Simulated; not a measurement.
# O vacancy in Li₅SbO₅: how the atoms around it move

An O vacancy in Li₅SbO₅, a crystal with space group C2/m: charge state −1, in a supercell of 43 atoms whose total spin moment was set to 1 μB. The atoms were relaxed with PBEsol.

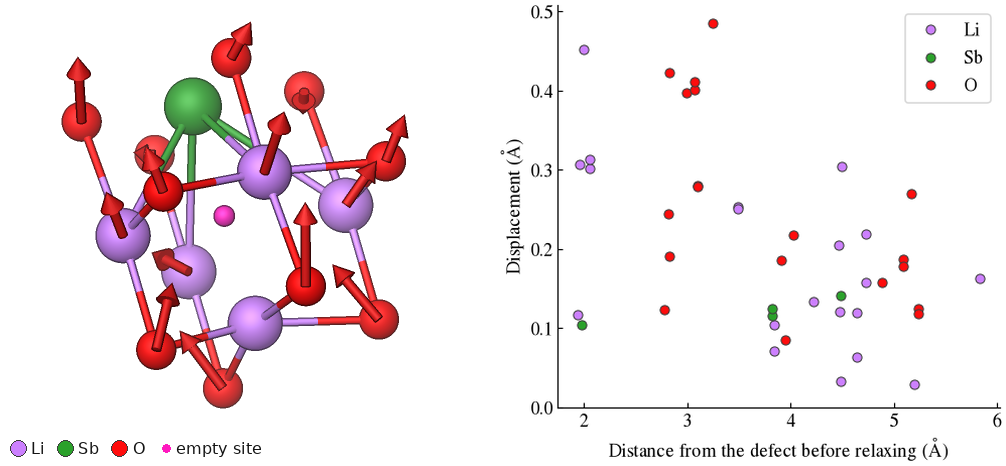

Left: the surroundings of the defect before relaxing, with arrows 3 times as long as the displacements. Right: how far each atom moves.

The nearest neighbours of the empty site are five Li and one Sb. Some of them move toward it and others away: Li from 1.94–2.05 Å to 1.83–2.41 Å; Sb from 1.98 Å to 1.90 Å. The largest displacement is 0.49 Å; beyond 3.5 Å, half the shortest distance between a defect and its periodic image, no atom moves by more than 0.31 Å.

Run time: 63 s on 2 threads of Arm Neoverse V2, shared host (relaxation of atoms, PBEsol, spin-polarised, Li20Sb4O19, 43 atoms, charge -1, k-mesh 1×1×1, cutoff 420 eV).
